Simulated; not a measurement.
**GeH2 (singlet): a spread of methods, bases and active spaces at scale of all distances = 1.113**

What do other methods, bases and active spaces give for GeH2 (singlet) at this geometry, and how long do they take?

Computed with an electronic-structure code, Gaussian basis. Level: the settings change from run to run.

### Step 1. The geometry

The geometry derives from a PBE0/def2-TZVP stationary point (not a proven minimum). All distances are scaled together. No spin-orbit coupling is included. The filled d shell of Ge may be among the frozen orbitals whatever the setting's name suggests; the logs give the count.

3 atoms, charge 0, spin multiplicity 1.

Atoms are counted from 1 here; the program's logs count them from 0.

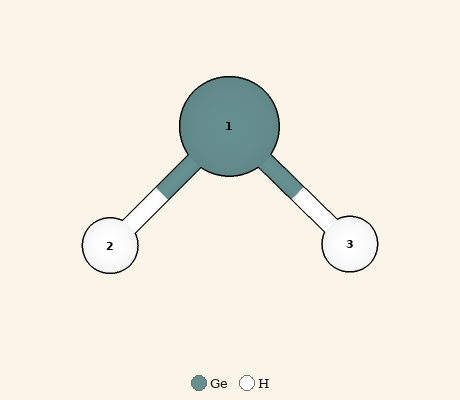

The structure; germanium teal, hydrogen white; atoms are numbered from 1 in the order of the file.

### Step 2. CCSDT(Q) on UHF/6-31G

Contents of in.yaml:

```yaml
crystal:
  periodic: [false, false, false]
  atoms:
    - {symbol: Ge, position_ang: [0.000000, -0.033685, 0.000000]}
    - {symbol: H, position_ang: [0.000000, 1.213820, -1.261573]}
    - {symbol: H, position_ang: [0.000000, 1.213815, 1.261578]}
basis:
  gaussian: {orbitals: 6-31G}
magnetization: {spin_polarized: true, initial_magnetization: 0}
correlation: {method: ccsdt_q, electrons: valence}
scf: {lower_state_search: full}
```

Started as:

```bash
$ dft run in.yaml --threads 1 --pin off --events-out ev --progress --plain --max-ram 2393MiB
```

Output, cut to the lines that bear on the results:

```text
Functional definition: HF
  name "HF"
  cite "Fock, Z. Phys. 61, 126 (1930) doi:10.1007/BF01340294"
  parent pbe
[...]
519 factors; integrals over basis functions are off by at most 7.0e-8 eV
[...]
mean field -56493.93103448 eV, -2076.1136725552 hartree, gradient 2.3e-6 eV, S^2 0.000000; 5 other end points of the search recorded, 0 dependent functions left out
determinant -56493.93103448 eV, -2076.1136725552 hartree, with singles and doubles -56499.76816573 eV, -2076.3281831721 hartree
determinant -56492.33920573 eV, -2076.0551739279 hartree, with singles and doubles -56498.03023533 eV, -2076.2643154081 hartree
determinant -56490.82248007 eV, -2075.9994352877 hartree, with singles and doubles -56496.33889653 eV, -2076.2021598536 hartree
9 core orbitals not correlated: weight in the atoms' cores, before any rotation towards them, 1.000 or more for the frozen orbitals, at most 0.000 for the correlated occupied ones
reference -56493.93103448 eV, -2076.1136725552 hartree; 8, 8 occupied and 16, 16 virtual orbitals, 519 factors
second order -5.57772092 eV of doubles, -0.00000000 eV of singles
cycle   1  -5.52014325 eV  change    5.8e-2 eV  update   7.0e-2
[...]
cycle  13  -5.90001476 eV  change    9.3e-7 eV  update   1.5e-6
perturbative correction -0.00146916 eV, -0.0000539906 hartree
Total energy: -56499.83251840 eV, -2076.3305480891 hartree
```

Run time: 11 s. Hardware: 1 thread of Intel Xeon Platinum 8259CL at 2.50GHz, shared host; peak memory 0.26 GiB.

From the report: ⟨S²⟩ of the determinant 0.000 (pure singlet: 0.00); correlation -5.9015 eV; T1 0.010; largest double amplitude 0.07.

### Step 3. CCSD on RHF/cc-pVDZ

Contents of in.yaml:

```yaml
crystal:
  periodic: [false, false, false]
  atoms:
    - {symbol: Ge, position_ang: [0.000000, -0.033685, 0.000000]}
    - {symbol: H, position_ang: [0.000000, 1.213820, -1.261573]}
    - {symbol: H, position_ang: [0.000000, 1.213815, 1.261578]}
basis:
  gaussian: {orbitals: cc-pVDZ, fitting: {mean_field: def2-universal-jkfit}}
magnetization: {spin_polarized: false}
correlation: {method: ccsd, electrons: valence, diis_vectors: 12}
```

The command is unchanged.

Output, cut to the lines that bear on the results:

```text
Functional definition: HF
  name "HF"
  cite "Fock, Z. Phys. 61, 126 (1930) doi:10.1007/BF01340294"
  parent pbe
[...]
302 factors; integrals over basis functions are off by at most 5.1e-1 eV
[...]
mean field -56502.49551053 eV, -2076.4284112450 hartree, gradient 2.1e-6 eV, S^2 0.000000; 0 other end points of the search recorded, 0 dependent functions left out; unrestricted orbitals would lower it
9 core orbitals not correlated: weight in the atoms' cores, before any rotation towards them, 1.000 or more for the frozen orbitals, at most 0.000 for the correlated occupied ones
reference -56502.49551053 eV, -2076.4284112450 hartree; 8, 8 occupied and 20, 20 virtual orbitals, 302 factors
second order -2.75397882 eV of doubles, -0.00000000 eV of singles
cycle   1  -3.24649420 eV  change   -4.9e-1 eV  update   6.8e-2
[...]
cycle   8  -3.52076461 eV  change   -1.5e-5 eV  update   1.7e-5
Total energy: -56506.01627514 eV, -2076.5577969578 hartree
```

Run time: 0.39 s. Hardware: 1 thread of Intel Xeon Platinum 8259CL at 2.50GHz, shared host.

From the report: correlation -3.5208 eV; T1 0.010; largest double amplitude 0.08.

### Step 4. CASSCF(10,7)/cc-pVDZ

Contents of in.yaml:

```yaml
crystal:
  periodic: [false, false, false]
  atoms:
    - {symbol: Ge, position_ang: [0.000000, -0.033685, 0.000000]}
    - {symbol: H, position_ang: [0.000000, 1.213820, -1.261573]}
    - {symbol: H, position_ang: [0.000000, 1.213815, 1.261578]}
basis:
  gaussian: {orbitals: cc-pVDZ}
correlation: {active_space: {window: {electrons: 10, orbitals: 7}, states: [{multiplicity: 1, weights: [0.5, 1, 1, 1]}, {multiplicity: 3, weights: [1]}]}}
```

Same command.

Output:

```text
Functional definition: HF
  name "HF"
  cite "Fock, Z. Phys. 61, 126 (1930) doi:10.1007/BF01340294"
  parent pbe
  exchange = exact_x
  correlation = 0
705 factors; integrals over basis functions are off by at most 1.1e-7 eV
mean field evaluation 1: about -56502.1600 eV, gradient 7.2e0 eV
mean field evaluation 2: about -56502.1680 eV, gradient 7.2e0 eV
mean field evaluation 4: about -56502.4916 eV, gradient 6.2e-1 eV
mean field evaluation 8: about -56502.4950 eV, gradient 2.5e-4 eV
mean field -56502.49497182 eV, -2076.4283914478 hartree, gradient 7.3e-7 eV, S^2 0.000000; 0 other end points of the search recorded, 0 dependent functions left out
reference -56502.49497182 eV, -2076.4283914478 hartree; 17, 17 occupied and 20, 20 virtual orbitals, 705 factors
state -56503.16609471 eV, -2076.4530547592 hartree
state -56500.59540752 eV, -2076.3585837473 hartree
state -56499.16582066 eV, -2076.3060473993 hartree
state -56497.36666602 eV, -2076.2399296856 hartree
state -56501.80978445 eV, -2076.4032112762 hartree
Total energy: -56500.11571689 eV, -2076.3409554418 hartree
```

Run time: 11 s. Hardware: 1 thread of Intel Xeon Platinum 8259CL at 2.50GHz, shared host.

From the report: 441 determinants; active occupations (of the averaged states) 2.00, 2.00, 1.98, 1.71, 1.14, 1.11, 0.06.

### Step 5. CCSDT on RHF/cc-pVTZ-DK

Contents of in.yaml:

```yaml
crystal:
  periodic: [false, false, false]
  atoms:
    - {symbol: Ge, position_ang: [0.000000, -0.033685, 0.000000]}
    - {symbol: H, position_ang: [0.000000, 1.213820, -1.261573]}
    - {symbol: H, position_ang: [0.000000, 1.213815, 1.261578]}
basis:
  gaussian: {orbitals: cc-pVTZ-DK}
magnetization: {spin_polarized: false}
correlation: {method: ccsdt, electrons: outside_noble_gas}
output: {forces: true}
```

The command is unchanged.

Output, cut to the lines that bear on the results:

```text
Functional definition: HF
  name "HF"
  cite "Fock, Z. Phys. 61, 126 (1930) doi:10.1007/BF01340294"
  parent pbe
[...]
814 factors; integrals over basis functions are off by at most 2.0e-7 eV
[...]
mean field -57094.97603898 eV, -2098.2016690678 hartree, gradient 1.7e-6 eV, S^2 0.000000; 0 other end points of the search recorded, 0 dependent functions left out; unrestricted orbitals would lower it
14 core orbitals not correlated: weight in the atoms' cores, before any rotation towards them, 1.000 or more for the frozen orbitals, at most 0.000 for the correlated occupied ones
reference -57094.97603898 eV, -2098.2016690678 hartree; 3, 3 occupied and 54, 54 virtual orbitals, 814 factors
second order -2.84482416 eV of doubles, -0.00000000 eV of singles
cycle   1  -3.32684107 eV  change   -4.8e-1 eV  update   7.0e-2
[...]
cycle  14  -3.68991249 eV  change    6.4e-7 eV  update   2.2e-7
[...]
Total energy: -57098.66595147 eV, -2098.3372708506 hartree
Relativity: scalar
Atom 0 at     0.000000    -0.033685     0.000000 Å, force    -0.000000     2.272235     0.000005 eV/Å
Atom 1 at     0.000000     1.213820    -1.261573 Å, force     0.000000    -1.136120     1.163493 eV/Å
Atom 2 at     0.000000     1.213815     1.261578 Å, force    -0.000000    -1.136115    -1.163498 eV/Å
Dipole moment:     0.000000    -0.177588    -0.000000 e Å
```

Wall time 29 s (1 thread of Intel Xeon Platinum 8259CL at 2.50GHz, shared host); peak memory 0.34 GiB.

From the report: correlation -3.6899 eV; T1 0.016; largest double amplitude 0.07.

### Step 6. CCSDT on UHF/def2-TZVP

Changes to in.yaml since step 5:

```diff
@@ -7,5 +7,6 @@
 basis:
-  gaussian: {orbitals: cc-pVTZ-DK}
-magnetization: {spin_polarized: false}
+  gaussian: {orbitals: def2-TZVP}
+magnetization: {spin_polarized: true, initial_magnetization: 0}
 correlation: {method: ccsdt, electrons: outside_noble_gas}
+scf: {omitted_lower_state_checks: [cluster_reference]}
 output: {forces: true}
```

Launched as before.

Output, cut to the lines that bear on the results:

```text
Functional definition: HF
  name "HF"
  cite "Fock, Z. Phys. 61, 126 (1930) doi:10.1007/BF01340294"
  parent pbe
[...]
741 factors; integrals over basis functions are off by at most 2.0e-7 eV
[...]
mean field -56503.38393692 eV, -2076.4610603127 hartree, gradient 2.1e-6 eV, S^2 0.154070; 4 other end points of the search recorded, 0 dependent functions left out
14 core orbitals not correlated: weight in the atoms' cores, before any rotation towards them, 1.000 or more for the frozen orbitals, at most 0.000 for the correlated occupied ones
reference -56503.38393692 eV, -2076.4610603127 hartree; 3, 3 occupied and 43, 43 virtual orbitals, 741 factors
second order -2.58245323 eV of doubles, -0.00000000 eV of singles
cycle   1  -3.06534789 eV  change   -4.8e-1 eV  update   7.4e-2
[...]
cycle  18  -3.52071283 eV  change    3.8e-7 eV  update   1.2e-7
[...]
Total energy: -56506.90464975 eV, -2076.5904441227 hartree
Atom 0 at     0.000000    -0.033685     0.000000 Å, force     0.000000     2.323095     0.000005 eV/Å
Atom 1 at     0.000000     1.213820    -1.261573 Å, force    -0.000000    -1.161550     1.196611 eV/Å
Atom 2 at     0.000000     1.213815     1.261578 Å, force    -0.000000    -1.161545    -1.196616 eV/Å
Dipole moment:     0.000000    -0.140020    -0.000000 e Å
Checks for a lower state left out: cluster_reference
```

It took 73 s on 1 thread of Intel Xeon Platinum 8259CL at 2.50GHz, shared host; peak memory 0.7 GiB.

From the report: ⟨S²⟩ of the determinant 0.154 (pure singlet: 0.00); correlation -3.5207 eV; T1 0.073; largest double amplitude 0.09.

### Step 7. All runs side by side

```csv
level,correlated,functions,energy (eV),time
CCSDT(Q) on UHF/6-31G,valence,33,-56499.8325,11 s
CCSD on RHF/cc-pVDZ,valence,37,-56506.0163,0.39 s
"CASSCF(10,7)/cc-pVDZ (mean of several states)",,37,-56500.1157,11 s
CCSDT on RHF/cc-pVTZ-DK,outside noble gas,71,-57098.6660,29 s
CCSDT on UHF/def2-TZVP,outside noble gas,60,-56506.9046,73 s
```

### Step 8. Summary of results

| quantity | value |
| --- | --- |
| runs | 5 |
| quickest | CCSD on RHF/cc-pVDZ, 0.39 s |
| slowest | CCSDT on UHF/def2-TZVP, 73 s |

What this shows: Total energies in different bases, with other cores or another treatment of relativity can't be set against each other. CCSDT on UHF/def2-TZVP took 186 times as long as CCSD on RHF/cc-pVDZ; the jobs differ in more than the method.
